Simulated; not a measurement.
# Quasiparticle gap of FeSi2 (Cmce)

Wanted: the fundamental gap of FeSi2 (Cmce) with a many-body correction, and what it costs.

Method: HSE06, then G0W0 on it, plane waves, PAW, in the unnamed code.

In doubt: masses and optical values from hybrid runs of this build are listed as unsure (step 3), which bears on the screening that GW takes from such a start; one-shot GW on d or f shells is unsure (step 3), so the values of those runs are not to be relied on.

## (1) The structure

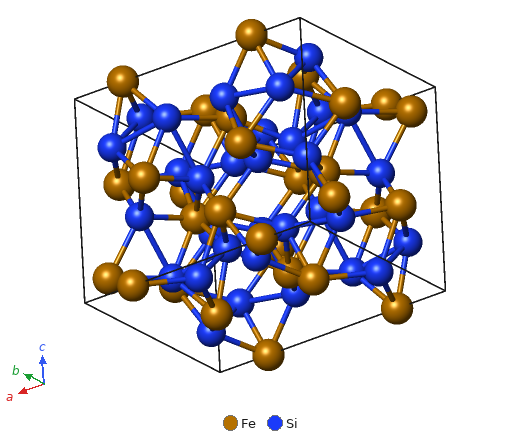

Start, viewed from a free direction; iron orange, silicon blue. This picture shows the conventional cell, with its axes. Some periodic images of atoms are drawn too.

The cell and positions come from the Crystallography Open Database and are kept as given unless a step says otherwise. The default PAW set here is soft_2. Its files were made with PBE.

## (2) The starting point: HSE06

HSE06 mixes in a quarter of exact exchange at short range. Exchange couples all pairs of k points, which makes a full band path dear, so levels are read on the mesh and at chosen points.

This step: DFT, HSE06, plane waves, PAW.

Contents of input.yaml:

```yaml
crystal:
  lattice:
    - [4.9315, -3.8955, 0.0]
    - [4.9315, 3.8955, 0.0]
    - [0.0, 0.0, 7.833]
  atoms:
    - { symbol: Fe, position: [0.1914, 0.8086, 0.1851] }
    - { symbol: Fe, position: [0.3086, 0.6914, 0.6851] }
    - { symbol: Fe, position: [0.8086, 0.1914, 0.8149] }
    - { symbol: Fe, position: [0.6914, 0.3086, 0.3149] }
    - { symbol: Fe, position: [0.2146, 0.2146, 0.0] }
    - { symbol: Fe, position: [0.2854, 0.2854, 0.5] }
    - { symbol: Fe, position: [0.7854, 0.7854, 0.0] }
    - { symbol: Fe, position: [0.7146, 0.7146, 0.5] }
    - { symbol: Si, position: [0.3277, 0.4177, 0.2261] }
    - { symbol: Si, position: [0.1723, 0.0823, 0.7261] }
    - { symbol: Si, position: [0.4177, 0.3277, 0.7739] }
    - { symbol: Si, position: [0.0823, 0.1723, 0.2739] }
    - { symbol: Si, position: [0.6723, 0.5823, 0.7739] }
    - { symbol: Si, position: [0.8277, 0.9177, 0.2739] }
    - { symbol: Si, position: [0.5823, 0.6723, 0.2261] }
    - { symbol: Si, position: [0.9177, 0.8277, 0.7261] }
    - { symbol: Si, position: [0.8536, 0.4028, 0.0512] }
    - { symbol: Si, position: [0.6464, 0.0972, 0.5512] }
    - { symbol: Si, position: [0.4028, 0.8536, 0.9488] }
    - { symbol: Si, position: [0.0972, 0.6464, 0.4488] }
    - { symbol: Si, position: [0.1464, 0.5972, 0.9488] }
    - { symbol: Si, position: [0.3536, 0.9028, 0.4488] }
    - { symbol: Si, position: [0.5972, 0.1464, 0.0512] }
    - { symbol: Si, position: [0.9028, 0.3536, 0.5512] }
kpoints:
  mp_grid: { grid: [2, 2, 2] }
  band_path:
    path:
      - [0.0, 0.0, 0.0]
      - [0.5, 0.5, 0.0]
      - [0.40599416, 0.59400584, 0.0]
      - [-0.40599416, 0.40599416, 0.0]
      - [0.0, 0.0, 0.5]
      - [-0.40599416, 0.40599416, 0.5]
      - [0.40599416, 0.59400584, 0.5]
      - [0.5, 0.5, 0.5]
      - [0.0, 0.0, 0.35]
    npoints: 1
hamiltonian:
  xc: hse06
scf:
  occupations: { method: fixed }
  n_extra_bands: 12
output:
  eigenvalues: true
```

Started as:

```console
$ dft run input.yaml --threads 24 --pin off --max-ram 82944MiB --backend cuda --events-out ev --progress --plain --runs-dir out --devices 1 --max-vram 78GiB
```

Numbers of over 12 decimals in the logs are rounded to 6 here.

The program printed:

```text
scf.n_extra_bands = 12 over 96 filled bands (N_el = 192.0): the run solves 108 bands
GPUs: using 1 of 1 available (devices: 1).
Engine: dft, aarch64-unknown-linux-gnu
Pseudopotentials: kind: paw
Pseudopotential: Fe, paw, valence charge 16, recommended cutoff 420 eV (normal), Fe.paw
Pseudopotential: Si, paw, valence charge 4, recommended cutoff 420 eV (normal), Si.paw
Functional definition: HSE06
  parameter a = 0.25
  parameter omega = 0.11/bohr
  exchange = pbe_x - a*pbe_x_sr(omega) + a*exact_x_sr(omega)
  correlation = pbe_c
davidson cushion auto → on  (no smearing: the cushion is to keep the highest requested band from converging to the state above it; pin scf.eigensolver.cushion to override)
[...]
Crystal: 24 atoms, lattice volume = 300.954 Å³
Basis set: ecut = 420 eV, 5883 PW (Γ)
Bands: 108, of which v1, the nominal top of the filled ones, is band 96 counted from 1 (95 counted from 0)
Symmetry: 8 space group operations
Space group: Cmce (ITA 64), of the structure as read, at distance tolerance 6.7e-5 Å
k-points: 6 of 8
Non-local potential: Fe, projectors of the file, l = 0: 3, l = 1: 2, l = 2: 3, l = 3: 1
Non-local potential: Si, projectors of the file, l = 0: 2, l = 1: 2, l = 2: 2
PAW form: soft (Blöchl's): semilocal exchange-correlation on the pseudo side does not see the compensation charge
PAW frozen core: Fe, regenerated for the run's functional, and the local potential with it (the file was generated under x = pbe(κ = 0.804, μ = 0.219515), c = pbe(β = 0.066725))
PAW frozen core: Si, regenerated for the run's functional, and the local potential with it (the file was generated under x = pbe(κ = 0.804, μ = 0.219515), c = pbe(β = 0.066725))
PAW one-centre angular grid: Fe, 590 points (default); XC on 64 Gauss nodes
PAW one-centre angular grid: Si, 110 points (default); XC on 64 Gauss nodes
Initial density: superposition of atomic densities (neutral atoms: chi_scale 0, normalization atom), corrected by the library's trained network
Initial wavefunctions: pseudopotential atomic-orbital guess
[...]
Functional: x = pbe(κ = 0.804, μ = 0.219515), c = pbe(β = 0.066725), warm-up for x = pbe(κ = 0.804, μ = 0.219515) + 0.25 (exact − pbe) at short range (hse, ω = 0.207870 Å⁻¹), c = pbe(β = 0.066725); HSE06 as pw.x's `hse` composes it (authors' and Libxc's form: `xc: wpbeh`)
SCF iter   1: F=—  HF=-46027.511597 eV  |F-HF|=—  |Δ(HF+E_count)|=         —  Δρ=1.65e-2  dr2=7.16e-1  ethr=1.77e-3  ⟨swp⟩=7.5  Hψ=3387  notcnv=0
preconditioner: auto → none  [insulator: Δε(μ)=0.839 eV  Ē_g=5.637 eV  n_scr=74 (ndim 8)  ℏωp=24.2 eV  f_vac=0.000]
SCF iter   2: F=—  HF=-46028.455155 eV  |F-HF|=—  |Δ(HF+E_count)|=   9.44e-1  Δρ=6.04e-2  dr2=1.07e1  ethr=3.73e-4  ⟨swp⟩=4.7  Hψ=2254  notcnv=0  recentre
[...]
SCF iter   8: F=-46027.445244 eV  HF=-46027.445278 eV  |F-HF|=3.42e-5  |Δ(HF+E_count)|=   2.64e-5  Δρ=1.45e-4  dr2=5.58e-5  ethr=2.88e-7  ⟨swp⟩=2.3  Hψ=1433  notcnv=0
SCF 1 stopped early in 8 iterations: F = -46027.445244 eV  dr2 = 5.58e-5
  greatest PAW one-centre occupation: 1.000 electrons in one spin orbital (limit 2), on the Fe atom at site 7 (counted from 0), in its partial waves of l = 0
[...]
Exchange kernel: α = 0.2500, screened, ω = 0.2079 Å⁻¹, Wigner–Seitz truncation, v(0) = 1004.8966 eV·Å³, q-mesh 2×2×2, nearest image of the exchange supercell L = 12.57 Å, pair-density grid 30×30×36, without the augmentation charges, whose exchange is taken in its separable form by FFT convolution over the k-point mesh (sized by the pseudopotential files, 45×45×54 at the most), smooth part of the exact exchange by density-matrix convolution in up to 2.96 GiB of GPU memory as planned if the GPU has room (build and FFT work areas not counted)
Frozen-core exchange: fock
SCF iter   1: F=—  HF=-46014.279125 eV  |F-HF|=—  |Δ(HF+E_count)|=         —  Δρ=1.11e-2  dr2=5.49e-1  ethr=2.90e-7  ⟨swp⟩=8.2  Hψ=4071  notcnv=0
preconditioner: auto → none  [insulator: Δε(μ)=1.368 eV  Ē_g=6.817 eV  n_scr=74 (ndim 8)  ℏωp=24.2 eV  f_vac=0.000]
[...]
hybrid outer 1: dexx = +6.392e-1 eV, tail = 2.69e-3 eV
[...]
SCF 3 converged in 7 iterations: F = -46014.447332 eV  dr2 = 7.36e-8
[...]
hybrid outer 2: dexx = +4.684e-5 eV, tail = 1.49e-6 eV, Δε = 1.06e-2 eV (about 4.46e-4 eV left of the loop's levels)
[...]
SCF 4 converged in 5 iterations: F = -46014.447333 eV  dr2 = 2.54e-8
[...]
hybrid outer 3: dexx = +4.874e-7 eV, tail = 6.57e-8 eV, Δε = 4.44e-4 eV (about 1.48e-4 eV left of the loop's levels)
[...]
E_vxc        = -1624.842558  (∫ρ·V_xc dr)
  E_exx        = -676.146160  (= α·E_x^exact, valence–valence)
  E_paw        = -18792.442591  (= ΣΔE_a)
  E_vpaw       = -1890.504761  (= ΣTr[D̂ρ^β])
  E_aug_tail   = 0.006819  (compensation charges beyond the density's cutoff)
  E_ewald      = -16918.724124
  E_core_change = -2.575620  (= ΣΔE_core)
  E_smearing   = -0.000000  (= −TS)
  E_closure    = -0.000000  (closes the sum)
  Σ components = -46014.447333   (vs F -46014.447333, Δ=7.28e-12)
--- Band table (eV; the first three rows and the last of 6) ---
  k-point 0: bands = ["-78.8514", "-78.8510", "-78.8504", "-78.8504", "-78.8465", "-78.8464", "-78.8456", "-78.8456", "-43.4775", "-43.4763", "-43.4762", "-43.4747", "-43.4603", "-43.4602", "-43.4592", "-43.4589", "-43.2925", "-43.2922", "-43.2899", "-43.2893", "-43.2398", "-43.2397", "-43.2336", "-43.2321", "-43.1907", "-43.1896", "-43.1821", "-43.1817", "-43.1553", "-43.1548", "-43.1496", "-43.1494", "-1.8390", "0. [...]
  k-point 1: bands = ["-78.8512", "-78.8512", "-78.8504", "-78.8504", "-78.8465", "-78.8465", "-78.8456", "-78.8456", "-43.4769", "-43.4769", "-43.4754", "-43.4754", "-43.4596", "-43.4596", "-43.4596", "-43.4596", "-43.2924", "-43.2924", "-43.2896", "-43.2896", "-43.2397", "-43.2397", "-43.2329", "-43.2329", "-43.1902", "-43.1902", "-43.1819", "-43.1819", "-43.1551", "-43.1551", "-43.1495", "-43.1495", "-1.2087", "-1 [...]
  k-point 2: bands = ["-78.8513", "-78.8513", "-78.8504", "-78.8504", "-78.8465", "-78.8465", "-78.8456", "-78.8456", "-43.4768", "-43.4768", "-43.4754", "-43.4754", "-43.4602", "-43.4602", "-43.4590", "-43.4590", "-43.2928", "-43.2928", "-43.2902", "-43.2902", "-43.2398", "-43.2398", "-43.2330", "-43.2330", "-43.1907", "-43.1907", "-43.1822", "-43.1822", "-43.1545", "-43.1545", "-43.1498", "-43.1498", "-0.8127", "-0 [...]
  k-point 5: bands = ["-78.8513", "-78.8513", "-78.8505", "-78.8505", "-78.8464", "-78.8464", "-78.8457", "-78.8457", "-43.4767", "-43.4767", "-43.4753", "-43.4753", "-43.4597", "-43.4597", "-43.4594", "-43.4594", "-43.2936", "-43.2936", "-43.2904", "-43.2904", "-43.2400", "-43.2400", "-43.2330", "-43.2330", "-43.1912", "-43.1912", "-43.1824", "-43.1824", "-43.1541", "-43.1541", "-43.1501", "-43.1501", "0.2384", "0.2 [...]
```

It took 11 s on 1 × NVIDIA GB200 (shared by 2 runs) with 24 threads of Arm Neoverse V2, shared host; peak memory 1.7 GiB; 1.9 min of CPU time.

In the SCF lines HF is the Harris–Foulkes energy and dr2 the Hartree energy of the density residual, in eV; the loop may stop once dr2 is under the threshold and the program's other checks hold. Hψ counts applications of the Hamiltonian.

Numbers from this step:

```yaml
gap: 1.620 eV
valence_top_at: Y
conduction_bottom_at: Z
least_direct_gap: 1.717 eV
exact_exchange_fraction: 0.25
```

The gap is indirect, with the least direct gap 0.10 eV higher.

## (3) The quasiparticle correction

Now the one-shot GW correction: screening in the RPA, then the self-energy of the levels asked for.

This step: G0W0 on HSE06, plane waves, PAW.

input.yaml: that of step 2 with these lines changed.

```diff
@@ -32,14 +32,2 @@
   mp_grid: { grid: [2, 2, 2] }
-  band_path:
-    path:
-      - [0.0, 0.0, 0.0]
-      - [0.5, 0.5, 0.0]
-      - [0.40599416, 0.59400584, 0.0]
-      - [-0.40599416, 0.40599416, 0.0]
-      - [0.0, 0.0, 0.5]
-      - [-0.40599416, 0.40599416, 0.5]
-      - [0.40599416, 0.59400584, 0.5]
-      - [0.5, 0.5, 0.5]
-      - [0.0, 0.0, 0.35]
-    npoints: 1
 hamiltonian:
@@ -48,4 +36,7 @@
   occupations: { method: fixed }
-  n_extra_bands: 12
-output:
-  eigenvalues: true
+gw:
+  n_empty_bands: 417
+  ecut_chi: 72
+  qp_bands: [v4, c4]
+  qp_kpoints: band_edges
+  screening: { model: contour_deformation }
```

The program printed:

```text
GPUs: using 1 of 1 available (devices: 1).
[...]
Crystal: 24 atoms, lattice volume = 300.954 Å³
Basis set: ecut = 420 eV, 5883 PW (Γ)
Bands: 120, of which v1, the nominal top of the filled ones, is band 96 counted from 1 (95 counted from 0)
[... 1 set-up line as in the run before ...]
[...]
k-points: 6 of 8
[...]
SCF iter   1: F=—  HF=-46027.517276 eV  |F-HF|=—  |Δ(HF+E_count)|=         —  Δρ=1.69e-2  dr2=7.52e-1  ethr=1.77e-3  ⟨swp⟩=7.8  Hψ=3673  notcnv=0
[...]
SCF iter   2: F=—  HF=-46028.519218 eV  |F-HF|=—  |Δ(HF+E_count)|=    1.00e0  Δρ=6.23e-2  dr2=1.13e1  ethr=3.92e-4  ⟨swp⟩=4.0  Hψ=2431  notcnv=0  recentre
[...]
SCF iter   8: F=-46027.445275 eV  HF=-46027.445280 eV  |F-HF|=5.18e-6  |Δ(HF+E_count)|=   5.35e-6  Δρ=6.17e-5  dr2=9.81e-6  ethr=9.33e-8  ⟨swp⟩=4.0  Hψ=1912  notcnv=0
SCF 1 stopped early in 8 iterations: F = -46027.445275 eV  dr2 = 9.81e-6
[...]
Frozen-core exchange: fock
SCF iter   1: F=—  HF=-46014.325196 eV  |F-HF|=—  |Δ(HF+E_count)|=         —  Δρ=1.22e-2  dr2=6.66e-1  ethr=5.11e-8  ⟨swp⟩=9.0  Hψ=4804  notcnv=0
[...]
SCF iter   2: F=—  HF=-46014.163607 eV  |F-HF|=—  |Δ(HF+E_count)|=   1.62e-1  Δρ=9.60e-3  dr2=3.55e-1  ethr=5.11e-8  ⟨swp⟩=7.2  Hψ=3981  notcnv=0
[...]
hybrid outer 1: dexx = +5.251e-1 eV, tail = 1.92e-3 eV
[...]
SCF 3 converged in 7 iterations: F = -46014.447333 eV  dr2 = 5.45e-8
[...]
SCF 4 converged in 5 iterations: F = -46014.447333 eV  dr2 = 2.42e-8
[...]
guard bands above this table: 11 of the run's 120 bands. The solve was not asked for them (output.publish_guard_bands: true or output.eigenvalues: true publishes all)
--- G₀W₀: contour deformation, 7 samples at zero and on the imaginary axis and 1 off it, 8 q-points, 417 empty bands' worth ---
  eigenvalues of the whole cell's RPA ε∞ on this k-mesh (on a slab, of 1 + 4πα/V) = 15.3048, 15.8264, 16.1660; static W/v taken at q = 0 is 0.063665
  bands read: the sum over 513 bands ends inside a degenerate multiplet in 4 slots, whose members it reads at an even weight; the widest, k=1: bands 513 to 514 (counted from 1) at 1/2 each
  gw.qp_kpoints: band_edges: 6 of 6 stored k-points solved, in 1 pass; an edge of the gap read off the rows below is read off those points alone
    ik  band        ε_KS         Σx   Σc(E_QP)       V_xc       Z   E_QP_lin       E_QP  E_QP is
     0    93     12.0004   -20.9701     2.2490   -19.4231  0.7652    12.6975    12.7024  root
     0    94     12.0915   -30.2813     4.2490   -27.4334  0.7175    13.4673    13.4926  root
     0    95     12.2053   -25.8137     2.3600   -24.4937  0.7345    13.2347    13.2453  root
     0    96     12.7503   -22.4366     1.8335   -21.3879  0.7584    13.5302    13.5350  root
     0    97     14.5995   -21.5297    -2.9621   -25.3326  0.7344    15.4488    15.4402  root
     0    98     14.7088   -21.9016    -3.8270   -26.5574  0.7259    15.5471    15.5375  root
     0    99     14.7313   -24.4519    -3.6058   -29.0162  0.7142    15.7036    15.6897  root
     0   100     14.8157   -16.8931    -3.6806   -21.1386  0.7527    15.3845    15.3806  root
     1    93     12.1531   -28.7053     3.6879   -26.2937  0.7242    13.4099    13.4293  root
     1    94     12.1531   -28.7053     3.6879   -26.2937  0.7242    13.4099    13.4293  root
     1    95     12.5948   -24.8544     2.4304   -23.3909  0.7475    13.5533    13.5617  root
     1    96     12.5948   -24.8544     2.4304   -23.3909  0.7475    13.5533    13.5617  root
     1    97     14.5884   -22.8579    -3.5226   -27.2799  0.7237    15.4985    15.4877  root
     1    98     14.5884   -22.8579    -3.5226   -27.2799  0.7237    15.4985    15.4877  root
     1    99     14.8263   -20.8904    -2.9155   -24.6181  0.7409    15.6463    15.6384  root
     1   100     14.8263   -20.8904    -2.9155   -24.6181  0.7409    15.6463    15.6384  root
     2    93     12.0352   -25.9175     2.7419   -24.2467  0.7343    13.0939    13.1063  root
     2    94     12.0352   -25.9175     2.7419   -24.2467  0.7343    13.0939    13.1063  root
     2    95     12.5932   -21.9717     1.8870   -20.8472  0.7596    13.3508    13.3557  root
     2    96     12.5932   -21.9717     1.8870   -20.8472  0.7596    13.3508    13.3557  root
     2    97     14.6181   -21.5581    -3.0332   -25.4349  0.7349    15.4702    15.4616  root
     2    98     14.6181   -21.5581    -3.0332   -25.4349  0.7349    15.4702    15.4616  root
     2    99     14.7761   -22.3040    -3.6881   -26.8451  0.7250    15.6393    15.6290  root
     2   100     14.7761   -22.3040    -3.6881   -26.8451  0.7250    15.6393    15.6290  root
     3    93     12.2357   -26.3696     3.0550   -24.4148  0.7353    13.3227    13.3359  root
     3    94     12.2357   -26.3696     3.0550   -24.4148  0.7353    13.3227    13.3359  root
     3    95     12.2411   -26.6745     2.6487   -25.1483  0.7351    13.3511    13.3636  root
     3    96     12.2411   -26.6745     2.6487   -25.1483  0.7351    13.3511    13.3636  root
     3    97     14.7654   -23.0820    -2.9089   -26.9146  0.7309    15.6995    15.6889  root
     3    98     14.7654   -23.0820    -2.9089   -26.9146  0.7309    15.6995    15.6889  root
     3    99     14.7782   -22.0384    -3.2712   -26.1563  0.7299    15.6345    15.6248  root
     3   100     14.7782   -22.0384    -3.2712   -26.1563  0.7299    15.6345    15.6248  root
     4    93     11.9478   -18.1482     1.6432   -16.9979  0.7739    12.4383    12.4407  root
     4    94     12.2945   -20.9343     2.0924   -19.5288  0.7648    12.9771    12.9815  root
     4    95     12.7118   -20.9339     1.8231   -19.7902  0.7664    13.3873    13.3912  root
     4    96     12.9686   -16.4474     1.5703   -15.2323  0.7911    13.3228    13.3238  root
     4    97     14.6852   -23.5390    -3.6610   -28.1179  0.7188    15.6151    15.6032  root
     4    98     14.8049   -21.7095    -3.0978   -25.6420  0.7340    15.6485    15.6396  root
     4    99     14.8717   -21.6614    -3.6984   -26.1771  0.7301    15.6982    15.6889  root
     4   100     14.9235   -19.0961    -3.1790   -22.9613  0.7456    15.6156    15.6096  root
     5    93     12.1412   -25.4894     2.9141   -23.6135  0.7390    13.1677    13.1794  root
     5    94     12.1412   -25.4894     2.9141   -23.6135  0.7390    13.1677    13.1794  root
     5    95     12.4541   -21.6741     1.7718   -20.6470  0.7597    13.1942    13.1988  root
     5    96     12.4541   -21.6741     1.7718   -20.6470  0.7597    13.1942    13.1988  root
     5    97     14.7195   -22.0852    -2.9833   -25.9384  0.7348    15.5985    15.5894  root
     5    98     14.7195   -22.0852    -2.9833   -25.9384  0.7348    15.5985    15.5894  root
     5    99     14.7364   -21.5677    -3.5128   -25.8946  0.7292    15.5594    15.5504  root
     5   100     14.7364   -21.5677    -3.5128   -25.8946  0.7292    15.5594    15.5504  root
```

It took 25 s on 1 × NVIDIA GB200 (shared by 2 runs) with 24 threads; peak memory 2.6 GiB; 2 min of CPU time.

Numbers from this step:

```yaml
bands_summed: 513
rpa_eps_infinity_on_this_mesh_eigenvalues: 15.30, 15.83, 16.17
plane_waves_in_the_screening_matrix: 417
q_points_in_the_mesh: 8
g0w0_gap_on_the_mesh: 1.819 eV
k_of_the_valence_top: 0, 0, -0.5
k_of_the_conduction_bottom: 0, 0, 0
starting_gap_on_the_mesh: 1.620 eV
z_at_the_valence_top: 0.7475
z_at_the_conduction_bottom: 0.7527
least_direct_g0w0_gap_on_the_computed_points: 1.846 eV
```

The gap on the mesh goes from 1.62 eV to 1.82 eV, a correction of +0.20 eV, though a band edge has moved to another state.

Limits: finite bands, cutoff and mesh; no spin polarisation; d states lean on the start; coarse k mesh. v1 is the top filled band, c1 the lowest empty one. Levels before and after the correction, in eV, zero at the valence-band top of each column:

```tsv
	conduction bottom	valence top
HSE06	1.62	0.00
G0W0	1.82	0.00
```

```tsv
	level	occupation	energy (eV)
HSE06	Γ v3	2	-0.877
HSE06	Γ v2	2	-0.763
HSE06	Γ v1	2	-0.218
HSE06	Γ c1	0	1.631
HSE06	Γ c2	0	1.740
HSE06	Γ c3	0	1.763
HSE06	(0 0 -0.5) v3	2	-0.815
HSE06	(0 0 -0.5) v2-v1	2	-0.374
HSE06	(0 0 -0.5) c1-c2	0	1.620
HSE06	(0 0 -0.5) c3	0	1.858
G0W0	Γ v3	2	-0.069
G0W0	Γ v2	2	-0.316
G0W0	Γ v1	2	-0.027
G0W0	Γ c1	0	1.879
G0W0	Γ c2	0	1.976
G0W0	Γ c3	0	2.128
G0W0	(0 0 -0.5) v3	2	-0.132
G0W0	(0 0 -0.5) v2-v1	2	0.000
G0W0	(0 0 -0.5) c1-c2	0	1.926
G0W0	(0 0 -0.5) c3	0	2.077
```

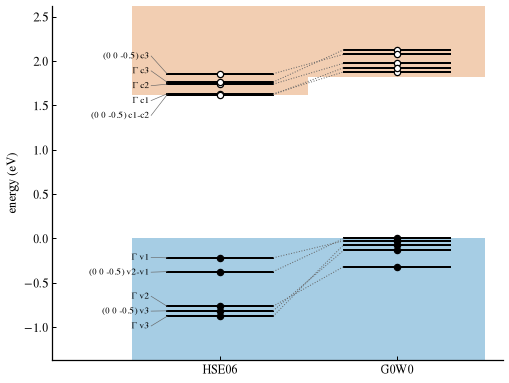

Levels before and after the correction. Shaded: valence and conduction bands. Filled marks are occupied levels, open marks empty ones.

How the two edges are built up, in eV (the quasiparticle level is the starting level plus Σx plus Σc less Vxc):

```tsv
run	edge	start	Σx	Σc	Vxc	Z	QP
G0W0	valence top	12.59	-24.85	2.43	-23.39	0.75	13.56
G0W0	conduction bottom	14.82	-16.89	-3.68	-21.14	0.75	15.38
```

For a hybrid start, Vxc holds its share of exact exchange. Where G0W0 reorders the edges (G0W0), the two states listed lie further apart at the start than the starting gap.

## (4) Results

```yaml
hse06_gap: 1.62 eV, indirect
g0w0_gap_on_the_mesh: 1.82 eV, from k = (0.000, 0.000, -0.500) to k = Γ
gw_settings: 2×2×2 mesh, 417 empty bands, screening to 72 eV
known_limits: not at the basis limit; no spin polarisation; d states lean on the start; coarse k mesh
```

**Reading.** G0W0 changes the gap by +0.20 eV, from 1.62 eV to 1.82 eV on the mesh. The two states that bound the G0W0 gap shift by +0.97 and +0.56 eV on the run's own scale. G0W0 reorders the edges: its gap runs from (0.000, 0.000, -0.500) to Γ, states that lie 2.22 eV apart in HSE06. Like for like they move by −0.40 eV; the correction varies over the zone, so a rigid shift is only rough here. Z is 0.75 and 0.75 at the edges, as usual for well-defined quasiparticles. The GW step took 25 s, about 2.2 times the 11 s of the HSE06 step. Bands and cutoff are finite, so the gap is not at the basis limit. The miss can reach some tenths of an eV and take either sign; the mesh is an error of its own. The 2×2×2 mesh is coarse for this cell (its supercell is 13 Å along the shortest edge). The RPA ε∞ on it, from the HSE06 start, is 15.30, 15.83 and 16.17; such meshes misread the long-range screening, most where the gap is narrow. The runs have no spin polarisation. For a closed low-spin shell that is the natural state; where a d or f shell is open it is a constraint, and the gap is then not the crystal's own. With d states at the gap, one-shot GW leans hard on its start.

[Paths, hosts, dates, memory and timing lines, banners, echoed tables and standing remarks are left out of the program output.]

[Logs are printed without paths, hosts, clocks, repeated set-up lines and the standing remarks that a program may print on its own settings, such as how far it seeks lower states.]

[Runs of the session that timed out or met a known fault of the program may be left out.]

[Cells called generated may have been cut or substituted from an entry of the Crystallography Open Database or the Materials Project.]

[Hosts, paths, dates, database ids (printed as entryN), source tags and the programs' standing remarks are cut or masked in the printed files.]
